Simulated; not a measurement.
# BCl2 (doublet): one geometry, many settings at distance B1–Cl2 = 2.114 Å

What do other methods and options give for BCl2 (doublet) at this geometry, and how long do they take?

The runs use an electronic-structure code, Gaussian basis; the settings change from run to run.

36 further runs of the same task are left out: 12 for a known fault of the program, 1 for a mislabelled method, 18 that didn't finish, 5 set aside as unsound or not needed.

### Step 1. The geometry

The geometry derives from a PBE0/def2-TZVP stationary point (not a proven minimum). One bond is set to the value named and the two fragments are kept rigid.

3 atoms, charge 0, spin multiplicity 2.

Atoms are counted from 1 here; the program's logs count them from 0.

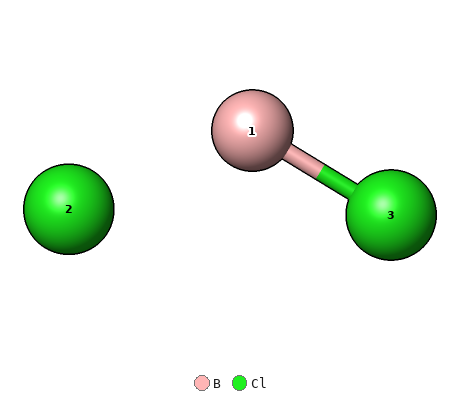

The structure; boron pink, chlorine green; atoms are numbered from 1 in the order of the file.

### Step 2. NEVPT2(1,5)/cc-pVDZ

The input, in.yaml:

```yaml
crystal:
  periodic: [false, false, false]
  atoms:
    - {symbol: B, position_ang: [0.000000, -0.762457, 0.151928]}
    - {symbol: Cl, position_ang: [0.000000, 0.206556, -1.726903]}
    - {symbol: Cl, position_ang: [0.000000, 0.025947, 1.680574]}
basis:
  gaussian: {orbitals: cc-pVDZ, fitting: {mean_field: def2-universal-jkfit}}
magnetization: {spin_polarized: false, initial_magnetization: 1}
correlation: {method: sc_nevpt2, electrons: valence, active_space: {window: {electrons: 1, orbitals: 5}}}
```

Run with:

```
dft run in.yaml --threads 1 --pin off --events-out ev --progress --plain --max-ram 2393MiB
```

Standard output:

```text
Functional definition: HF
  name "HF"
  cite "Fock, Z. Phys. 61, 126 (1930) doi:10.1007/BF01340294"
  parent pbe
  exchange = exact_x
  correlation = 0
331 factors; integrals over basis functions are off by at most 2.6e-2 eV
mean field evaluation 1: about -25676.8366 eV, gradient 1.7e1 eV
mean field evaluation 2: about -25678.0352 eV, gradient 1.2e1 eV
mean field evaluation 4: about -25678.7616 eV, gradient 7.5e-1 eV
mean field evaluation 8: about -25678.7710 eV, gradient 1.4e-6 eV
mean field -25678.77097321 eV, -943.6774275694 hartree, gradient 1.4e-6 eV, S^2 0.750000; 0 other end points of the search recorded, 0 dependent functions left out
reference -25678.77097321 eV, -943.6774275694 hartree; 20, 19 occupied and 30, 31 virtual orbitals, 331 factors
state -25678.77097321 eV, -943.6774275694 hartree
state -25678.77097321 eV, -943.6774275694 hartree; corrected -25687.61464080 eV, -944.0024263587 hartree
WARN: 4 active orbitals are nearly empty or full. The corrections depend on them more than the energy does, and are more stable in an active space without them
Total energy: -25687.61464080 eV, -944.0024263587 hartree
```

Run time: 1.6 s. Hardware: 1 thread of Arm Neoverse V1, shared host.

From the report: 4 determinants; active occupations 1.00, 0.00, 0.00, 0.00, 0.00. The report marks this result as in doubt.

### Step 3. CASSCF(3,2)/6-31G

The input, in.yaml:

```yaml
crystal:
  periodic: [false, false, false]
  atoms:
    - {symbol: B, position_ang: [0.000000, -0.762457, 0.151928]}
    - {symbol: Cl, position_ang: [0.000000, 0.206556, -1.726903]}
    - {symbol: Cl, position_ang: [0.000000, 0.025947, 1.680574]}
basis:
  gaussian: {orbitals: 6-31G}
magnetization: {spin_polarized: false, initial_magnetization: 1}
correlation: {active_space: {window: {electrons: 3, orbitals: 2}}}
accuracy: high
```

The command is unchanged.

Standard output:

```text
Functional definition: HF
  name "HF"
  cite "Fock, Z. Phys. 61, 126 (1930) doi:10.1007/BF01340294"
  parent pbe
  exchange = exact_x
  correlation = 0
734 factors; integrals over basis functions are off by at most 3.2e-9 eV
mean field evaluation 1: about -25673.7958 eV, gradient 1.8e1 eV
mean field evaluation 2: about -25673.8725 eV, gradient 1.8e1 eV
mean field evaluation 4: about -25675.8736 eV, gradient 2.2e0 eV
mean field evaluation 8: about -25676.0118 eV, gradient 2.1e-1 eV
mean field evaluation 16: about -25676.0125 eV, gradient 1.0e-8 eV
mean field -25676.01248781 eV, -943.5760551007 hartree, gradient 3.2e-8 eV, S^2 0.750000; 0 other end points of the search recorded, 0 dependent functions left out
reference -25676.01248781 eV, -943.5760551007 hartree; 20, 19 occupied and 15, 16 virtual orbitals, 734 factors
state -25676.01248781 eV, -943.5760551007 hartree
Total energy: -25676.01248781 eV, -943.5760551007 hartree
```

It took 3 s on 1 thread of Arm Neoverse V1, shared host.

From the report: 2 determinants; active occupations 2.00, 1.00. With so small a space the active step adds no correlation: the energy is the mean field's.

### Step 4. HF/6-31G

in.yaml: that of step 3 with these lines changed.

```diff
@@ -9,3 +9,3 @@
 magnetization: {spin_polarized: false, initial_magnetization: 1}
-correlation: {active_space: {window: {electrons: 3, orbitals: 2}}}
-accuracy: high
+hamiltonian: {xc: hf}
+output: {orbitals: {seedname: orbitals}}
```

Launched as before.

Standard output:

```text
Functional definition: HF
  name "HF"
  cite "Fock, Z. Phys. 61, 126 (1930) doi:10.1007/BF01340294"
  parent pbe
  exchange = exact_x
  correlation = 0
406 factors; integrals over basis functions are off by at most 1.6e-4 eV
mean field evaluation 1: about -25673.7996 eV, gradient 1.8e1 eV
mean field evaluation 2: about -25673.8652 eV, gradient 1.8e1 eV
mean field evaluation 4: about -25675.8741 eV, gradient 2.2e0 eV
mean field evaluation 8: about -25676.0115 eV, gradient 2.1e-1 eV
mean field evaluation 16: about -25616.1094 eV, gradient 1.8e2 eV
mean field -25676.01222749 eV, -943.5760455341 hartree, gradient 4.8e-5 eV, S^2 0.750000; 0 other end points of the search recorded, 0 dependent functions left out
reference -25676.01222749 eV, -943.5760455341 hartree; 20, 19 occupied and 15, 16 virtual orbitals, 406 factors
Total energy: -25676.01222749 eV, -943.5760455341 hartree
```

Wall time 0.27 s (1 thread of Arm Neoverse V1, shared host).

### Step 5. MRCISD+Q(15,8)/6-31G

in.yaml: that of step 4 with these lines changed.

```diff
@@ -7,5 +7,4 @@
 basis:
-  gaussian: {orbitals: 6-31G}
+  gaussian: {orbitals: 6-31G, point_charges: [{charge: -0.50, position_ang: [4.527, 0.991, -0.707]}]}
 magnetization: {spin_polarized: false, initial_magnetization: 1}
-hamiltonian: {xc: hf}
-output: {orbitals: {seedname: orbitals}}
+correlation: {method: fic_mrcisd_q, electrons: outside_noble_gas, active_space: {window: {electrons: 15, orbitals: 8}, states: [{multiplicity: 2, weights: [1, 1, 0.5, 1]}], root: 1}}
```

The command is unchanged.

Standard output, shortened:

```text
Functional definition: HF
  name "HF"
  cite "Fock, Z. Phys. 61, 126 (1930) doi:10.1007/BF01340294"
  parent pbe
[...]
709 factors; integrals over basis functions are off by at most 1.1e-7 eV
[...]
mean field -25676.02670693 eV, -943.5765776438 hartree, gradient 1.6e-6 eV, S^2 0.750000; 0 other end points of the search recorded, 0 dependent functions left out
reference -25676.02670693 eV, -943.5765776438 hartree; 20, 19 occupied and 15, 16 virtual orbitals, 709 factors
state -25675.09112086 eV, -943.5421954899 hartree
state -25671.71611627 eV, -943.4181663587 hartree
state -25671.68472720 eV, -943.4170128316 hartree
state -25669.36802612 eV, -943.3318756374 hartree
contracted CI cycle   1: correlation 0.00000000 eV, 0.0000000000 hartree, residual 1.44e1 eV
contracted CI cycle   2: correlation -4.13337783 eV, -0.1518988334 hartree, residual 3.01e0 eV
contracted CI cycle   3: correlation -4.37629709 eV, -0.1608259515 hartree, residual 8.37e-1 eV
[...]
contracted CI cycle  19: correlation -4.70776201 eV, -0.1730070627 hartree, residual 5.06e-4 eV
contracted CI cycle  20: correlation -4.70776203 eV, -0.1730070634 hartree, residual 5.59e-4 eV
contracted CI cycle  21: correlation -4.70776207 eV, -0.1730070651 hartree, residual 1.25e-3 eV
contracted CI cycle  22: correlation -4.70780682 eV, -0.1730087096 hartree, residual 4.70e-1 eV
contracted CI cycle  23: correlation -4.70776175 eV, -0.1730070534 hartree, residual 1.19e-3 eV
contracted CI cycle  24: correlation -4.70776179 eV, -0.1730070548 hartree, residual 4.14e-4 eV
contracted CI cycle  25: correlation -4.70776180 eV, -0.1730070550 hartree, residual 2.01e-4 eV
contracted CI cycle  26: correlation -4.70776180 eV, -0.1730070551 hartree, residual 1.25e-4 eV
contracted CI cycle  27: correlation -4.70776180 eV, -0.1730070551 hartree, residual 5.51e-5 eV
state -25669.36802612 eV, -943.3318756374 hartree; corrected -25675.54954185 eV, -943.5590421504 hartree
WARN: 4 active orbitals are nearly empty or full. The corrections depend on them more than the energy does, and are more stable in an active space without them
Total energy: -25675.95635174 eV, -943.5739921382 hartree
```

Run time: 9.5 s. Hardware: 1 thread of Arm Neoverse V1, shared host; peak memory 0.27 GiB.

From the report: 8 determinants; active occupations (of the averaged states) 2.00, 2.00, 2.00, 2.00, 1.86, 1.71, 1.71, 1.71. The report marks this result as in doubt.

### Step 6. CASSCF(5,7)/cc-pVDZ

The input, in.yaml:

```yaml
crystal:
  periodic: [false, false, false]
  atoms:
    - {symbol: B, position_ang: [0.000000, -0.762457, 0.151928]}
    - {symbol: Cl, position_ang: [0.000000, 0.206556, -1.726903]}
    - {symbol: Cl, position_ang: [0.000000, 0.025947, 1.680574]}
basis:
  gaussian: {orbitals: cc-pVDZ}
magnetization: {spin_polarized: false, initial_magnetization: 1}
correlation: {active_space: {window: {electrons: 5, orbitals: 7}, states: [{multiplicity: 2, weights: [1, 0.5, 1]}], root: 1}}
accuracy: high
```

Launched as before.

Standard output, shortened:

```text
Functional definition: HF
  name "HF"
  cite "Fock, Z. Phys. 61, 126 (1930) doi:10.1007/BF01340294"
  parent pbe
[...]
1050 factors; integrals over basis functions are off by at most 3.4e-9 eV
[...]
mean field -25678.77268997 eV, -943.6774906593 hartree, gradient 2.0e-8 eV, S^2 0.750000; 0 other end points of the search recorded, 0 dependent functions left out
reference -25678.77268997 eV, -943.6774906593 hartree; 20, 19 occupied and 30, 31 virtual orbitals, 1050 factors
state -25679.84082934 eV, -943.7167440570 hartree
state -25677.04577755 eV, -943.6140277983 hartree
state -25675.73440668 eV, -943.5658358075 hartree
[...]
Total energy: -25677.04577755 eV, -943.6140277983 hartree
```

Wall time 27 s (1 thread of Arm Neoverse V1, shared host).

From the report: 735 determinants; active occupations (of the averaged states) 1.94, 1.59, 1.13, 0.27, 0.07, 0.01, 0.01.

### Step 7. CCSD(T)/cc-pVDZ

The input, in.yaml:

```yaml
crystal:
  periodic: [false, false, false]
  atoms:
    - {symbol: B, position_ang: [0.000000, -0.762457, 0.151928]}
    - {symbol: Cl, position_ang: [0.000000, 0.206556, -1.726903]}
    - {symbol: Cl, position_ang: [0.000000, 0.025947, 1.680574]}
basis:
  gaussian: {orbitals: cc-pVDZ, point_charges: [{charge: 1.00, position_ang: [4.376, -0.291, 0.078]}]}
magnetization: {spin_polarized: false, initial_magnetization: 1}
hamiltonian: {xc: {name: PBE}, pseudopotentials: {relativity: none}}
correlation: {method: ccsd_t, electrons: outside_noble_gas}
accuracy: high
output: {forces: true}
```

The command is unchanged.

Standard output, shortened:

```text
Functional definition: PBE
  name "PBE"
  cite "Perdew, Burke & Ernzerhof, Phys. Rev. Lett. 77, 3865 (1996) doi:10.1103/PhysRevLett.77.3865"
  parent pbe
[...]
1050 factors; integrals over basis functions are off by at most 3.4e-9 eV
[...]
mean field -25709.75141205 eV, -944.8159376975 hartree, gradient 5.7e-8 eV, S^2 0.750000; 0 other end points of the search recorded, 0 dependent functions left out
[...]
11 core orbitals not correlated: weight in the atoms' cores, before any rotation towards them, 1.000 or more for the frozen orbitals, at most 0.000 for the correlated occupied ones
reference -25677.97015807 eV, -943.6479981559 hartree; 9, 8 occupied and 30, 31 virtual orbitals, 1050 factors
second order -9.59870846 eV of doubles, -0.50222190 eV of singles
cycle   1  -10.02436633 eV  change    4.5e-2 eV  update   1.1e-1
[...]
cycle  26  -10.37571987 eV  change   3.7e-10 eV  update   1.4e-9
perturbative correction -0.36390058 eV, -0.0133730995 hartree
[...]
Total energy: -25688.70977852 eV, -944.0426719277 hartree
Atom 0 at     0.000000    -0.762457     0.151928 Å, force    -0.026780     1.345204    -3.030206 eV/Å
Atom 1 at     0.000000     0.206556    -1.726903 Å, force     0.093967    -1.481959     3.157104 eV/Å
Atom 2 at     0.000000     0.025947     1.680574 Å, force    -0.059200     0.127473    -0.066008 eV/Å
Dipole moment:    -0.150926    -0.020156     0.411890 e Å
```

Run time: 28 s. Hardware: 1 thread of Arm Neoverse V1, shared host; peak memory 0.27 GiB.

From the report: correlation -10.7396 eV; T1 0.020; largest double amplitude 0.03. The orbitals are Kohn-Sham ones, so correlation energy and T1 don't compare with those on Hartree-Fock orbitals.

### Step 8. The runs in one table

 † marks a result that the program doubts.

| level | correlated | functions | energy (eV) | time |
| --- | --- | --- | --- | --- |
| NEVPT2(1,5)/cc-pVDZ † | valence | 50 | -25687.6146 | 1.6 s |
| CASSCF(3,2)/6-31G |  | 35 | -25676.0125 | 3 s |
| HF/6-31G |  | 35 | -25676.0122 | 0.27 s |
| MRCISD+Q(15,8)/6-31G (excited root 1 of an average, beside a point charge) † | outside noble gas | 35 | -25675.9564 | 9.5 s |
| CASSCF(5,7)/cc-pVDZ (excited root 1 of an average) |  | 50 | -25677.0458 | 27 s |
| CCSD(T)/cc-pVDZ (beside a point charge, on PBE orbitals) | outside noble gas | 50 | -25688.7098 | 28 s |

### Step 9. Summary of results

| quantity | value |
| --- | --- |
| runs | 6 |
| quickest | HF/6-31G, 0.27 s |
| slowest | CCSD(T)/cc-pVDZ (beside a point charge, on PBE orbitals), 28 s |

**Reading.** Total energies in different bases, with other cores or another treatment of relativity can't be set against each other. CCSD(T)/cc-pVDZ (beside a point charge, on PBE orbitals) took 104 times as long as HF/6-31G; the jobs differ in more than the method.
